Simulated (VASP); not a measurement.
# Bands of Sb along high-symmetry lines

Antimony (Sb), trigonal, space group R3̄m (No. 166); a = 4.308 Å and c = 11.274 Å. These bands were taken from a PBE calculation by VASP (10 × 10 × 10 k-points). Zero is the Fermi level.

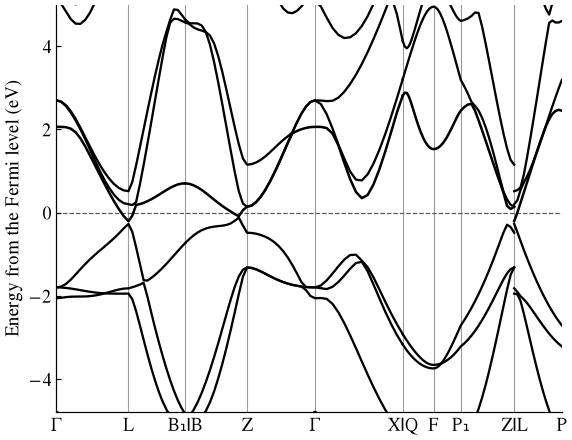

One band crosses the Fermi level on these lines, so there is no gap. It runs from −0.21 eV at L to 2.88 eV between Q and F (about 7 % of the way from Q). No spin–orbit coupling is included, which for Sb changes the bands noticeably.

Measured cost: 85 s on 2 MPI ranks of Intel Xeon Platinum 8259CL at 2.50GHz (Skylake/Cascade Lake), shared host (VASP, SCF and bands, PBE, Sb, 2 atoms, k-mesh 10×10×10, cutoff 400 eV).
